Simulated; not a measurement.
# Cs3LaF2: what a guessed cell relaxes into, part 2 of 2

Where does this trial cell of Cs3LaF2 go when cell and atoms are let free?

DFT PBE, scalar-relativistic, plane waves, PAW. Earlier steps stand in the parts before.

### Step 4. Second relaxation, mesh chosen anew

The input, input.yaml:

```yaml
crystal:
  lattice:
    - [8.4575256921, 0.0, 0.0]
    - [-4.228762846, 7.3244321025, 0.0]
    - [0.0, 0.0, 3.7269343336]
  atoms:
    - { symbol: Cs, position: [0.5, 0.0, 0.5] }
    - { symbol: Cs, position: [0.0, 0.5, 0.5] }
    - { symbol: Cs, position: [0.5, 0.5, 0.5] }
    - { symbol: La, position: [0.0, 0.0, 0.0] }
    - { symbol: F, position: [0.3333333333, 0.6666666667, 0.0] }
    - { symbol: F, position: [0.6666666667, 0.3333333333, 0.0] }
basis:
  ecutwfc: 420
kpoints:
  mp_grid: { grid: [6, 6, 10] }
hamiltonian:
  xc: pbe
scf:
  occupations: { method: gaussian, width: 0.1 }
output:
  forces: true
  stress: true
  eigenvalues: true
  write_density: true
  write_potential: true
  elf: true
  volumetric_format: npy
relax:
  adjacent_minimum: "off"
  f_tol: 0.01
  max_steps: 80
  cell: { stress_tol: 0.05 }
```

Run with:

```
$ dft run input.yaml --threads 1 --pin off --max-ram 2560MiB --backend cpu --events-out ev --progress --plain --runs-dir out
```

Log, shortened:

```text
Warning: RAYON_NUM_THREADS=1 ignored (pool sized by the plan → 1); use --threads N
[...]
Pseudopotentials: kind: paw
Pseudopotential: Cs, paw, valence charge 9, recommended cutoff 420 eV (normal), Cs.paw
Pseudopotential: La, paw, valence charge 11, recommended cutoff 420 eV (normal), La.paw
Pseudopotential: F, paw, valence charge 7, recommended cutoff 420 eV (normal), F.paw
Functional definition: PBE
[...]
Crystal: 6 atoms, lattice volume = 230.871 Å³
Basis set: ecut = 420 eV, 4519 PW (Γ), exchange–correlation on 120×120×50 points (8 copies of the dense FFT grid, shifted against one another)
Bands: 32, of which v1, the nominal top of the filled ones, is band 26 counted from 1 (25 counted from 0)
Symmetry: 24 space group operations
Space group: P6/mmm (ITA 191), of the structure as read, at distance tolerance 6.1e-5 Å
k-points: 42 of 360
[...]
        0.019238      -0.000000       0.000000
       -0.000000       0.019238       0.000000
        0.000000       0.000000      -0.027871
  P = ⅓ Tr σ = 0.0035 GPa (0.035 kbar)
--- Band table (eV; the first three rows and the last of 42) ---
[...]
--- Relaxed structure (2 steps of the walk, 2 accepted, 1 SCFs on fresh bases) ---
  F+E_penalty+E_count = -24881.66338238 eV   max|allowed force component| = 1.253e-18 eV/Å   (the final SCF, on the basis selected at the relaxed cell)
  cell:  # Å, volume = 231.0031 Å³
    - [8.464239958481455, -2.8890651320335096e-11, 0.0]
    - [-4.232119979215708, 7.330246827786727, 0.0]
    - [0.0, 0.0, 3.723155335576701]
  atoms:
    - { symbol: Cs, position: [0.5, 0.0, 0.5000000000000001] }
    - { symbol: Cs, position: [-2.7755575615628914e-17, 0.5, 0.5000000000000001] }
    - { symbol: Cs, position: [0.5, 0.5, 0.5000000000000001] }
    - { symbol: La, position: [-4.911802950175087e-38, -2.1683912912491274e-37, 0.0] }
    - { symbol: F, position: [0.3333333333333333, 0.6666666666666667, 0.0] }
    - { symbol: F, position: [0.6666666666666667, 0.33333333333333337, 0.0] }
```

Run time: 59 s. Hardware: 1 thread of Intel Xeon Platinum 8223CL at 3.00GHz (Skylake/Cascade Lake), shared host; peak memory 0.68 GiB.

Step by step:

```
step  E - E(step 1) (eV/cell)  largest force component (eV/Å)  pressure (GPa)  volume (Å³)
   1                   0.0000                          0.0000            0.01       230.87
   2                   0.0000                          0.0000            0.00       231.00
   3                  -0.0001                          0.0000            0.00       231.00
```

Step 1 is the start. Step 3 repeats the geometry before it on a plane-wave basis chosen anew for that cell, so its energy need not be comparable with the rows above.

|  | before | after | change |
| --- | --- | --- | --- |
| a (Å) | 8.458 | 8.464 | +0.1 % |
| b (Å) | 8.458 | 8.464 | +0.1 % |
| c (Å) | 3.727 | 3.723 | -0.1 % |
| volume (Å³/atom) | 38.48 | 38.50 | +0.1 % |
| shortest distance (Å) | 3.071 | 3.072 | 0.0 % |
| space group (0.01 Å) | P6/mmm | P6/mmm | same |

The run keeps the 24 symmetry operations of the start, so it could not have lowered the symmetry.

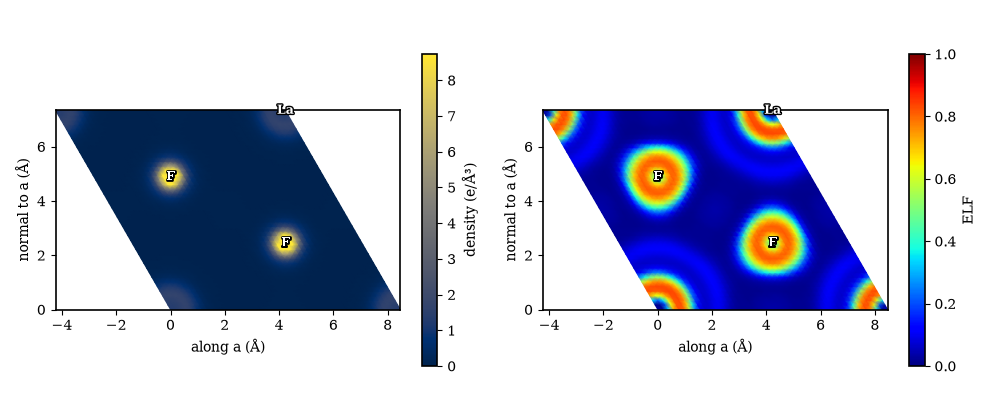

Density (left) and ELF (right) in a lattice plane of the grid's cell (edges 8.46 and 8.46 Å, at 0.000 of the third edge), which holds La and F. Only atoms in the plane are labelled; the density scale stops at 8.73 e/Å³. Both are smooth fields of the valence electrons: close to the nuclei they are not physical.

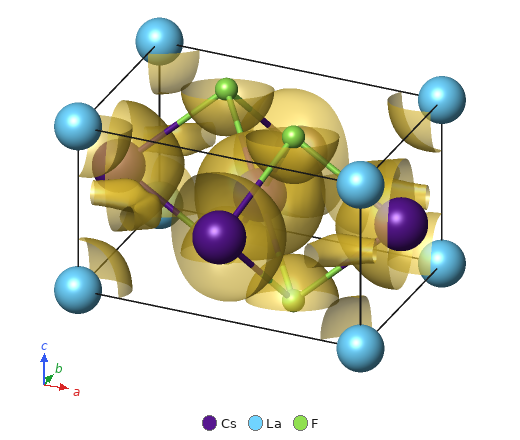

Surface of ELF = 0.51, drawn in one cell.

The highest ELF values outside the cores: 0.82 in the shell around F, 0.6 Å from F; 0.57 between the atoms, 2.3 Å from La.

### Step 5. The same system, input altered

input.yaml: that of step 4 with these lines changed.

```diff
@@ -19,11 +19,8 @@
 scf:
-  occupations: { method: gaussian, width: 0.1 }
+  occupations: { method: gaussian, width: 1.0 }
+  max_iter: 100
 output:
   forces: true
+  eigenvalues: true
   stress: true
-  eigenvalues: true
-  write_density: true
-  write_potential: true
-  elf: true
-  volumetric_format: npy
 relax:
```

Run with:

```
$ dft run input.yaml --threads 1 --pin off --max-ram 2560MiB --backend cpu --events-out ev --progress --plain --runs-dir out
```

Log, shortened:

```text
Warning: RAYON_NUM_THREADS=1 ignored (pool sized by the plan → 1); use --threads N
[...]
band count auto-derived: 38 (N_el = 52.0; filled up to band 26; 32 by the electrons, moments and atoms)
[...]
[... 5 set-up lines as earlier in the session ...]
[...]
Crystal: 6 atoms, lattice volume = 230.871 Å³
Basis set: ecut = 420 eV, 4519 PW (Γ), exchange–correlation on 120×120×50 points (8 copies of the dense FFT grid, shifted against one another)
Bands: 38, of which v1, the nominal top of the filled ones, is band 26 counted from 1 (25 counted from 0)
[... 1 set-up line as earlier in the session ...]
[...]
        0.011585       0.000000      -0.000000
        0.000000       0.011585       0.000000
       -0.000000       0.000000       0.015332
  P = ⅓ Tr σ = 0.0128 GPa (0.128 kbar)
--- Band table (eV; the first three rows and the last of 42) ---
[...]
--- Relaxed structure (4 steps of the walk, 4 accepted, 2 SCFs on fresh bases) ---
  F+E_penalty+E_count = -24883.08309433 eV   max|allowed force component| = 2.650e-19 eV/Å   (the final SCF, on the basis selected at the relaxed cell)
  cell:  # Å, volume = 240.4141 Å³
    - [8.519376584653157, -2.9078847555229943e-11, 0.0]
    - [-4.259688292301395, 7.377996546730481, 0.0]
    - [0.0, 0.0, 3.8248435346620515]
  atoms:
    - { symbol: Cs, position: [0.4999999999999999, 0.0, 0.4999999999999999] }
    - { symbol: Cs, position: [0.0, 0.5, 0.4999999999999999] }
    - { symbol: Cs, position: [0.49999999999999994, 0.5, 0.4999999999999999] }
    - { symbol: La, position: [1.1320406841308451e-35, 2.0268752280334152e-35, 0.0] }
    - { symbol: F, position: [0.33333333333333326, 0.6666666666666669, 0.0] }
    - { symbol: F, position: [0.6666666666666666, 0.3333333333333333, 0.0] }
```

It took 2.5 min on 1 thread of Intel Xeon Platinum 8223CL at 3.00GHz (Skylake/Cascade Lake), shared host; peak memory 0.78 GiB.

### Step 6. Can this result be trusted?

The program finished normally. That alone doesn't make the input a sound one.

In the input, scf.occupations.width is 1.0. Occupations are smeared over electronvolts, wider than many features of the bands.

The way back: set scf.occupations.width to 0.1.

```
    run     ending         energy change  pressure (GPa)  gap (eV)  force (eV/Å)  cycles     time
 step 4  converged                     0             0.0      0.00          0.00       -     59 s
altered  converged  -42.5 meV/atom (σ→0)             0.0      0.00          0.00       -  2.5 min
```

Changing the smearing moves the energy by -42.5 meV/atom (σ→0 values), and the final volume goes from 231.00 to 240.41 Å³.

### Step 7. Summary of results

This closing draws on all 2 parts. Changes of volume or cell count from the first structure of part 1.

| quantity | value |
| --- | --- |
| symmetry at the end (tolerance 0.05 Å) | space group P6/mmm (No. 191) |
| conventional cell | a = 8.464 Å, b = 8.464 Å, c = 3.723 Å, α = 90.00°, β = 90.00°, γ = 120.00° |
| volume | 38.50 Å³/atom |
| energy over the elements (uncorrected; H, N, O, F and Cl as molecules) | -1.34 eV/atom |
| gap on the mesh | none (metal) |

In words: The space group P6/mmm (No. 191) is kept, and the volume per atom grows by 11.3 % from the first guess. A negative formation energy is needed for stability but isn't enough; other structures and compounds were not set against it here. No finished test with a distortion of lower symmetry is shown, so the end may be a saddle point. The runs treat La without spin-orbit coupling.
